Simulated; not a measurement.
Single-point calculation of C₂H₇SSb

- system: C₂H₇SSb, SMILES C[CH2][SbH][SH]
- method: RKS PBE0-D4/def2-TZVPP

The geometry comes from this level: PBE0-D4/def2-TZVP.

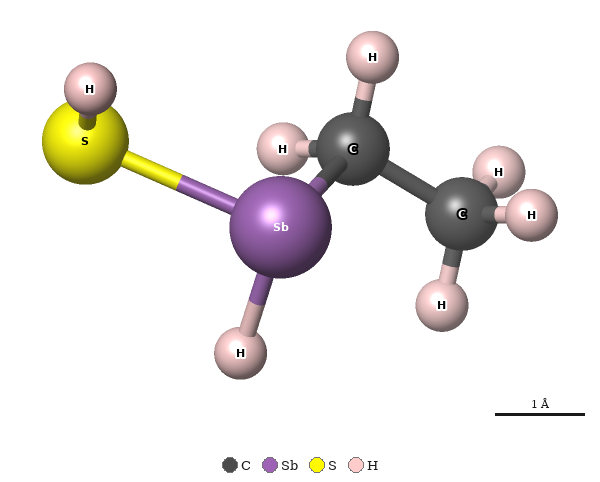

**Figure 1.** The structure (ball-and-stick view, seen at a tilt). Sticks mark near contacts. Bond lengths as drawn: C–C 1.52 Å, C–H 1.09 Å, C–Sb 2.17 Å, H–S 1.34 Å, H–Sb 1.71 Å and S–Sb 2.43 Å.

Input file
```yaml
crystal:
  periodic: [false, false, false]
  atoms:
    - {symbol: C, position_ang: [0.441842, 1.682858, 0.158536]}
    - {symbol: C, position_ang: [-0.187433, 0.433672, -0.432566]}
    - {symbol: Sb, position_ang: [-0.302011, -1.175802, 1.014125]}
    - {symbol: S, position_ang: [-0.561904, -2.974228, -0.597265]}
    - {symbol: H, position_ang: [-0.114561, 2.050398, 1.025590]}
    - {symbol: H, position_ang: [0.470005, 2.495143, -0.573622]}
    - {symbol: H, position_ang: [1.470374, 1.500527, 0.481283]}
    - {symbol: H, position_ang: [0.376017, 0.058725, -1.288051]}
    - {symbol: H, position_ang: [-1.210975, 0.617167, -0.766631]}
    - {symbol: H, position_ang: [1.402380, -1.344336, 1.066524]}
    - {symbol: H, position_ang: [-1.718333, -3.401226, -0.067325]}
basis:
  gaussian: {orbitals: def2-TZVPP}
hamiltonian: {xc: pbe0, dispersion: d4}
output: {orbitals: {seedname: orbitals}}
```

Launch command:
```bash
dft run in.yaml --threads 4 --pin off --events-out ev --progress --plain --max-ram 10444MiB
```

Log
```
Functional definition: PBE0
  name "PBE0"
  cite "Adamo & Barone, J. Chem. Phys. 110, 6158 (1999) doi:10.1063/1.478522"
  cite "Perdew, Burke & Ernzerhof, Phys. Rev. Lett. 77, 3865 (1996) doi:10.1103/PhysRevLett.77.3865"
  parent pbe
  parameter a = 0.25
  parameter kappa = 0.804
  parameter beta = 0.06672455060314922
  exchange = (1 - a)*pbe_x(kappa = kappa, mu = beta*pi^2/3) + a*exact_x
  correlation = pbe_c(beta = beta)
1529 factors; their error is unknown
mean field evaluation 1: about -19547.9175 eV, gradient 6.0e1 eV
mean field evaluation 2: about -19538.1669 eV, gradient 8.3e1 eV
mean field evaluation 4: about -19556.5059 eV, gradient 5.0e0 eV
mean field evaluation 8: about -19556.5521 eV, gradient 8.1e-2 eV
mean field evaluation 16: about -19556.7138 eV, gradient 9.9e-5 eV
mean field -19556.71380837 eV, -718.6959764410 hartree, gradient 5.3e-5 eV, S^2 0.000000; 0 other end points of the search recorded, 0 dependent functions left out
reference -19556.71384226 eV, -718.6959776861 hartree; 29, 29 occupied and 223, 223 virtual orbitals, 1529 factors
Total energy: -19556.93724496 eV, -718.7041875841 hartree
```

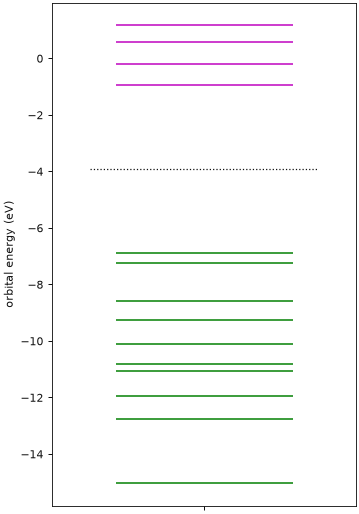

**Figure 2.** Orbital energies near the frontier; the dotted line parts filled from empty levels, and levels within 0.02 eV of each other stand side by side. Highest filled −6.89 eV, lowest empty −0.94 eV, 5.95 eV apart.

Summary

| quantity | value |
| --- | --- |
| outcome | converged |
| total energy | −19556.9372 eV |
| mean-field energy | −19556.7138 eV |
| dispersion energy | −0.2234 eV |
| SCF solution under orbital rotations | stable |
| HOMO | −6.89 eV |
| LUMO | −0.94 eV |
| hardware | 4 threads of Arm Neoverse V1, 23 GiB of memory available, shared host |
| wall time | 3.4 s (CPU time 13 s) |
| peak memory | 0.65 GiB |
